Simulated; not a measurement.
**CsSn2Br5 (I4/mcm): the LDA gap against the k mesh of the density**

Aim: see how gap, energy and time of CsSn2Br5 (I4/mcm) follow the k mesh of the density.

Method: DFT, LDA, plane waves, PAW.

### Step 1. The starting structure

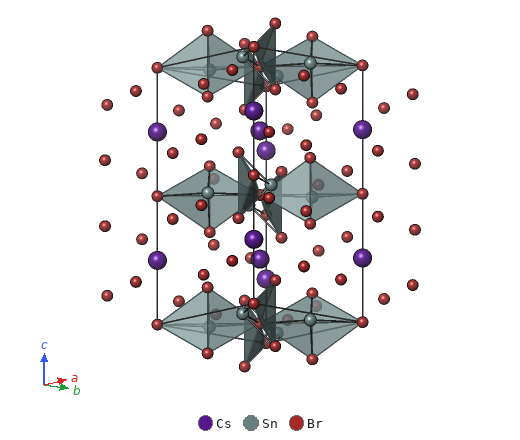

The starting structure, seen from a free direction (caesium purple, tin teal, bromine red). This picture shows the conventional cell, with its axes. Some periodic images of atoms are drawn too.

The cell and positions come from the Crystallography Open Database and are kept as given unless a step says otherwise. Spin-orbit coupling is left out unless a step names it. The default PAW set here is soft_2. Its files were made with PBE.

### Step 2. k mesh of the density: 2×2×2

Input file input.yaml:

```yaml
crystal:
  lattice:
    - [-4.2415, 4.2415, 7.64]
    - [4.2415, -4.2415, 7.64]
    - [4.2415, 4.2415, -7.64]
  atoms:
    - { symbol: Cs, position: [0.75, 0.75, 0.0] }
    - { symbol: Cs, position: [0.25, 0.25, 0.0] }
    - { symbol: Sn, position: [0.8191, 0.3191, 0.1382] }
    - { symbol: Sn, position: [0.3191, 0.1809, 0.5] }
    - { symbol: Sn, position: [0.1809, 0.6809, 0.8618] }
    - { symbol: Sn, position: [0.6809, 0.8191, 0.5] }
    - { symbol: Br, position: [0.5, 0.5, 0.0] }
    - { symbol: Br, position: [0.0, 0.0, 0.0] }
    - { symbol: Br, position: [0.7886, 0.2886, 0.8204] }
    - { symbol: Br, position: [0.2886, 0.4682, 0.5] }
    - { symbol: Br, position: [0.4682, 0.9682, 0.1796] }
    - { symbol: Br, position: [0.9682, 0.7886, 0.5] }
    - { symbol: Br, position: [0.7114, 0.5318, 0.5] }
    - { symbol: Br, position: [0.2114, 0.7114, 0.1796] }
    - { symbol: Br, position: [0.0318, 0.2114, 0.5] }
    - { symbol: Br, position: [0.5318, 0.0318, 0.8204] }
kpoints:
  mp_grid: { grid: [2, 2, 2] }
  band_path:
    path:
      - [0.0, 0.0, 0.0]
      - [0.0, 0.0, 0.5]
      - [0.25, 0.25, 0.25]
      - [0.0, 0.5, 0.0]
      - [0.5, 0.5, -0.5]
      - [0.32705348, 0.67294652, -0.32705348]
      - [-0.32705348, 0.32705348, 0.32705348]
      - [-0.15410695, 0.15410695, 0.5]
      - [0.5, 0.5, -0.22328556]
      - [0.5, 0.5, -0.465410695]
    npoints: 1
hamiltonian:
  xc: lda
scf:
  occupations: { method: fixed }
  n_extra_bands: 9
output:
  eigenvalues: true
```

The run is started by

```bash
$ dft run input.yaml --threads 3 --pin off --max-ram 92160MiB --backend cuda --events-out ev --progress --plain --runs-dir out --devices 1 --max-vram 13GiB
```

Numbers of over 12 decimals in the logs are rounded to 6 here.

The program printed:

```text
scf.n_extra_bands = 9 over 72 filled bands (N_el = 144.0): the run solves 81 bands
GPUs: using 1 of 1 available (devices: 1).
Engine: dft, x86_64-unknown-linux-gnu
Pseudopotentials: kind: paw
Pseudopotential: Cs, paw, valence charge 9, recommended cutoff 420 eV (normal), Cs.paw
Pseudopotential: Sn, paw, valence charge 14, recommended cutoff 420 eV (normal), Sn.paw
Pseudopotential: Br, paw, valence charge 7, recommended cutoff 420 eV (normal), Br.paw
Functional definition: SPW92
  exchange = slater_x
  correlation = pw_c
concurrent solve slots: 2 of 3 are kept, ahead of what memory takes: no pass of the eigensolver takes more rounds on 2
device memory: the entry about to start is reckoned to put 5.0 GiB on a device that reports 22.7 GiB free (of which the cap on the GPU budget leaves the run 13.0 GiB)
GPU FFT provider: cuFFT
GPU libraries: cuBLAS 13.8.2, cuFFT 12.4.0, cuSOLVER 12.3.4
Crystal: 16 atoms, lattice volume = 549.784 Å³
Basis set: ecut = 420 eV, 10805 PW (Γ)
Bands: 81, of which v1, the nominal top of the filled ones, is band 72 counted from 1 (71 counted from 0)
Symmetry: 16 space group operations
Space group: I4/mcm (ITA 140), of the structure as read, at distance tolerance 8.2e-5 Å
k-points: 4 of 8
Non-local potential: Cs, projectors of the file, l = 0: 3, l = 1: 2, l = 2: 2, l = 3: 2
Non-local potential: Sn, projectors of the file, l = 0: 2, l = 1: 2, l = 2: 2, l = 3: 2
Non-local potential: Br, projectors of the file, l = 0: 2, l = 1: 2, l = 2: 2
PAW form: soft (Blöchl's): semilocal exchange-correlation on the pseudo side does not see the compensation charge
PAW frozen core: Cs, regenerated for the run's functional, and the local potential with it (the file was generated under x = pbe(κ = 0.804, μ = 0.219515), c = pbe(β = 0.066725))
PAW frozen core: Sn, regenerated for the run's functional, and the local potential with it (the file was generated under x = pbe(κ = 0.804, μ = 0.219515), c = pbe(β = 0.066725))
PAW frozen core: Br, regenerated for the run's functional, and the local potential with it (the file was generated under x = pbe(κ = 0.804, μ = 0.219515), c = pbe(β = 0.066725))
PAW one-centre angular grid: Cs, 194 points (default); XC on 64 Gauss nodes
PAW one-centre angular grid: Sn, 590 points (default); XC on 64 Gauss nodes
PAW one-centre angular grid: Br, 110 points (default); XC on 64 Gauss nodes
Initial density: superposition of atomic densities (neutral atoms: chi_scale 0, normalization atom), corrected by the library's trained network
Initial wavefunctions: pseudopotential atomic-orbital guess
GPU buffer pool allocated for 373248 grid points (all kernels)
GPU transforms: local potential and band sums: pruned to the plane-wave sphere, on 72×72×72
Functional: x = slater, c = lda
SCF iter   1: F=—  HF=-61482.889089 eV  |F-HF|=—  |Δ(HF+E_count)|=         —  Δρ=4.29e-3  dr2=6.39e-2  ethr=1.77e-3  ⟨swp⟩=5.8  Hψ=1151  notcnv=0  defer=26
preconditioner: auto → Resta (q_TF=auto, 2.182 Å⁻¹)  ε∞=4.4  [insulator: Δε(μ)=2.253 eV  Ē_g=8.615 eV  n_scr=88 (ndim 8)  ℏωp=15.8 eV  f_vac=0.054  ε∞_Penn≈4.4]
SCF iter   2: F=—  HF=-61482.876744 eV  |F-HF|=—  |Δ(HF+E_count)|=   1.23e-2  Δρ=2.17e-3  dr2=1.95e-2  ethr=4.44e-5  ⟨swp⟩=2.0  Hψ=660  notcnv=0  defer=28
SCF iter   3: F=—  HF=-61482.872344 eV  |F-HF|=—  |Δ(HF+E_count)|=   4.40e-3  Δρ=3.62e-4  dr2=9.16e-4  ethr=1.36e-5  ⟨swp⟩=2.2  Hψ=438  notcnv=0  defer=28
SCF iter   4: F=—  HF=-61482.872370 eV  |F-HF|=—  |Δ(HF+E_count)|=   2.60e-5  Δρ=9.96e-5  dr2=1.05e-4  ethr=6.36e-7  ⟨swp⟩=2.5  Hψ=555  notcnv=0  defer=28
SCF iter   5: F=—  HF=-61482.872287 eV  |F-HF|=—  |Δ(HF+E_count)|=   8.28e-5  Δρ=2.57e-5  dr2=7.54e-6  ethr=7.28e-8  ⟨swp⟩=2.0  Hψ=525  notcnv=0  defer=21
SCF iter   6: F=—  HF=-61482.872732 eV  |F-HF|=—  |Δ(HF+E_count)|=   4.46e-4  Δρ=8.31e-6  dr2=6.15e-7  ethr=5.24e-9  ⟨swp⟩=2.0  Hψ=586  notcnv=0  defer=16
SCF iter   7: F=-61482.872732 eV  HF=-61482.872732 eV  |F-HF|=5.71e-8  |Δ(HF+E_count)|=   3.32e-8  Δρ=2.77e-6  dr2=6.98e-8  ethr=6.94e-11  ⟨swp⟩=12.2  Hψ=1592  notcnv=0
SCF 1 converged in 7 iterations: F = -61482.872732 eV  dr2 = 6.98e-8
[...]
device memory: the entry about to start is reckoned to put 4.4 GiB on a device that reports 21.7 GiB free (of which the cap on the GPU budget leaves the run 13.0 GiB)
NSCF: frozen V_eff on 10 k-points
SCF converged after 7 iterations
Free energy (F): -61482.872732 eV
Harris-Foulkes:  -61482.872732 eV  (|F-HF|=5.71e-8)
Internal energy: -61482.872732 eV  (E = F + TS)
E sigma→0 (E₀):  -61482.872732 eV
Fermi energy:    3.229125 eV
--- Per-component energies (eV) ---
  E_band       = -915.625782
  E_kinetic    = 2362.464695
  E_local      = -8744.131585  (includes V_loc(G=0)·N_el)
  E_nonlocal   = 668.014704
  E_hartree    = 4026.795871
  E_xc         = -4474.883041
  E_vxc        = -1695.949372  (∫ρ·V_xc dr)
  E_paw        = -47375.139658  (= ΣΔE_a)
  E_vpaw       = -1559.617036  (= ΣTr[D̂ρ^β])
  E_aug_tail   = -0.000006  (compensation charges beyond the density's cutoff)
  E_ewald      = -7950.299530
  E_core_change = 4.305818  (= ΣΔE_core)
  E_smearing   = -0.000000  (= −TS)
  E_closure    = 0.000000  (closes the sum)
  Σ components = -61482.872732   (vs F -61482.872732, Δ=0.00e0)
--- Band table (eV) ---
  k-point 0: bands = [... 68 lower, 2.6340, 2.7201, 3.0024, 3.0024, 5.5336, 6.1715, 6.6748, 6.8147, ... 5 higher]
  k-point 1: bands = [... 68 lower, 2.9170, 2.9657, 3.0597, 3.2068, 5.8607, 5.8607, 6.7963, 6.8721, ... 5 higher]
  k-point 2: bands = [... 68 lower, 2.6449, 2.6449, 3.2291, 3.2291, 6.6124, 6.6124, 6.7500, 6.7500, ... 5 higher]
  k-point 3: bands = [... 68 lower, 2.7661, 2.9199, 3.0500, 3.0500, 5.5205, 5.9568, 6.2021, 6.8454, ... 5 higher]
```

Elapsed: 4.3 s, on 1 × NVIDIA H100 80GB HBM3 (shared by 6 runs) with 3 threads of AMD EPYC 7R13 (Zen 3), shared host; peak memory 1.1 GiB.

Reading the cycles: dr2 is the Hartree energy of the density residual (eV), the measure of convergence; HF is the Harris–Foulkes estimate of the energy, which meets the free energy F at convergence.

Numbers from this step:

```yaml
gap: 2.241 eV
valence_top_at: k = (0.500, 0.500, -0.223)
conduction_bottom_at: M
least_direct_gap: 2.470 eV
```

The gap is indirect, with the least direct gap 0.23 eV higher.

### Step 3. k mesh of the density: 4×4×4 (the default)

input.yaml, the sections that differ from step 2:

```yaml
kpoints:
  mp_grid: { grid: [4, 4, 4] }
  band_path:
    path:
      - [[0.0, 0.0, 0.0], [0.0, 0.0, 0.5], [0.25, 0.25, 0.25], [0.0, 0.5, 0.0], [0.0, 0.0, 0.0], [0.5, 0.5, -0.5], [0.32705348, 0.67294652, -0.32705348]]
      - [[-0.32705348, 0.32705348, 0.32705348], [0.0, 0.0, 0.0]]
      - [[0.0, 0.0, 0.5], [-0.15410695, 0.15410695, 0.5]]
      - [[0.5, 0.5, -0.15410695], [0.5, 0.5, -0.5]]
    npoints: 10
scf:
  occupations: { method: fermi_dirac, width: 0.02 }
  n_extra_bands: 9
output:
  eigenvalues: true
  write_density: true
  write_potential: true
  elf: true
  volumetric_format: npy
# crystal, hamiltonian: as in step 2
```

The program printed:

```text
[...]
GPUs: using 1 of 1 available (devices: 1).
[...]
GPU FFT provider: cuFFT
GPU libraries: cuBLAS 13.8.2, cuFFT 12.4.0, cuSOLVER 12.3.4
Crystal: 16 atoms, lattice volume = 549.784 Å³
Basis set: ecut = 420 eV, 10805 PW (Γ)
Bands: 81, of which v1, the nominal top of the filled ones, is band 72 counted from 1 (71 counted from 0)
[... 1 set-up line as in the run before ...]
[...]
k-points: 13 of 64
[...]
--- Band table (eV; the first three rows and the last of 13) ---
  k-point 0: bands = [... 68 lower, 2.6326, 2.7206, 3.0023, 3.0023, 5.5343, 6.1721, 6.6751, 6.8148, ... 5 higher]
  k-point 1: bands = [... 68 lower, 2.6841, 2.8937, 2.9389, 3.1525, 5.8425, 6.4509, 6.7889, 6.8806, ... 5 higher]
  k-point 2: bands = [... 68 lower, 2.9174, 2.9661, 3.0595, 3.2068, 5.8613, 5.8613, 6.7964, 6.8724, ... 5 higher]
  k-point 12: bands = [... 68 lower, 2.7649, 2.9204, 3.0500, 3.0500, 5.5212, 5.9573, 6.2022, 6.8456, ... 5 higher]
[key lines of the parts left out:]
SCF converged after 8 iterations
Free energy (F): -61482.880738 eV
Fermi energy:    4.408746 eV
```

Run time: 12 s. Hardware: 1 × NVIDIA H100 80GB HBM3 (shared by 6 runs) with 3 threads; peak memory 1.3 GiB.

This step gave:

```
gap                  : 2.242 eV
valence top at       : k = (0.500, 0.500, -0.223)
conduction bottom at : M
least direct gap     : 2.471 eV
```

The gap is 2.242 eV, +0.001 eV from the run before at this level.

### Step 4. k mesh of the density: 6×6×6

input.yaml, the sections that differ from step 3:

```yaml
kpoints:
  mp_grid: { grid: [6, 6, 6] }
  band_path:
    path:
      - [0.0, 0.0, 0.0]
      - [0.0, 0.0, 0.5]
      - [0.25, 0.25, 0.25]
      - [0.0, 0.5, 0.0]
      - [0.5, 0.5, -0.5]
      - [0.32705348, 0.67294652, -0.32705348]
      - [-0.32705348, 0.32705348, 0.32705348]
      - [-0.15410695, 0.15410695, 0.5]
      - [0.5, 0.5, -0.22328556]
      - [0.5, 0.5, -0.465410695]
    npoints: 1
scf:
  occupations: { method: fixed }
  n_extra_bands: 9
output:
  eigenvalues: true
# crystal, hamiltonian: as in step 3
```

The program printed:

```text
[...]
GPUs: using 1 of 1 available (devices: 1).
[...]
GPU FFT provider: cuFFT
GPU libraries: cuBLAS 13.8.2, cuFFT 12.4.0, cuSOLVER 12.3.4
Crystal: 16 atoms, lattice volume = 549.784 Å³
Basis set: ecut = 420 eV, 10805 PW (Γ)
Bands: 81, of which v1, the nominal top of the filled ones, is band 72 counted from 1 (71 counted from 0)
[... 1 set-up line as in the run before ...]
[...]
k-points: 30 of 216
[...]
--- Band table (eV; the first three rows and the last of 30) ---
  k-point 0: bands = [... 68 lower, 2.6326, 2.7206, 3.0024, 3.0024, 5.5344, 6.1721, 6.6751, 6.8148, ... 5 higher]
  k-point 1: bands = [... 68 lower, 2.7116, 2.7493, 2.9589, 3.0635, 5.7846, 6.4433, 6.6949, 6.7041, ... 5 higher]
  k-point 2: bands = [... 68 lower, 2.7304, 2.9275, 3.0198, 3.2031, 5.8554, 6.1782, 6.9155, 7.0246, ... 5 higher]
  k-point 29: bands = [... 68 lower, 2.7649, 2.9204, 3.0500, 3.0500, 5.5213, 5.9573, 6.2022, 6.8457, ... 5 higher]
[key lines of the parts left out:]
SCF converged after 7 iterations
Free energy (F): -61482.880750 eV
Fermi energy:    3.269450 eV
```

Run time: 9.3 s. Hardware: 1 × NVIDIA H100 80GB HBM3 (shared by 6 runs) with 3 threads; peak memory 1.1 GiB; 13 s of CPU time.

This step gave:

* gap: 2.242 eV
* valence top at: k = (0.500, 0.500, -0.223)
* conduction bottom at: M
* least direct gap: 2.471 eV

The gap is 2.242 eV, as in the run before at this level.

### Step 5. The series

Differences are against the last row; a negative gap means that bands overlap, and a run with a band path holds that path's time. Times are wall times on 1 × NVIDIA H100 80GB HBM3 (shared by 6 runs) with 3 threads of AMD EPYC 7R13 (Zen 3), shared host, good to a factor of about two.

```
k mesh of the density  gap (eV)  direct gap (eV)  gap error (eV)  energy error (meV/atom)  irreducible k   time
                2×2×2     2.241            2.470          −0.001                     +0.5              4  4.3 s
                4×4×4     2.242            2.471          +0.000                     +0.0             13   12 s
                6×6×6     2.242            2.471          +0.000                     +0.0             30  9.3 s
```

### Step 6. Results

* 2×2×2: 2.241 eV
* 4×4×4: 2.242 eV
* 6×6×6: 2.242 eV

In words: The gap holds to 0.02 eV from 2×2×2 on, the cheapest setting tried. At 2×2×2 the gap is off by −0.001 eV and the energy by +1 meV/atom. The gap is read over the mesh and added points near the edges, so meshes differ mainly through the density and, for a hybrid, the exchange operator.

[Paths, hosts, dates, memory and timing lines, banners, echoed tables and standing remarks are left out of the program output.]

[Logs are printed without paths, hosts, clocks, repeated set-up lines and the standing remarks that a program may print on its own settings, such as how far it seeks lower states.]

[Runs of the session that timed out or met a known fault of the program may be left out.]

[Cells called generated may have been cut or substituted from an entry of the Crystallography Open Database or the Materials Project.]

[Hosts, paths, dates, database ids (printed as entryN), source tags and the programs' standing remarks are cut or masked in the printed files.]
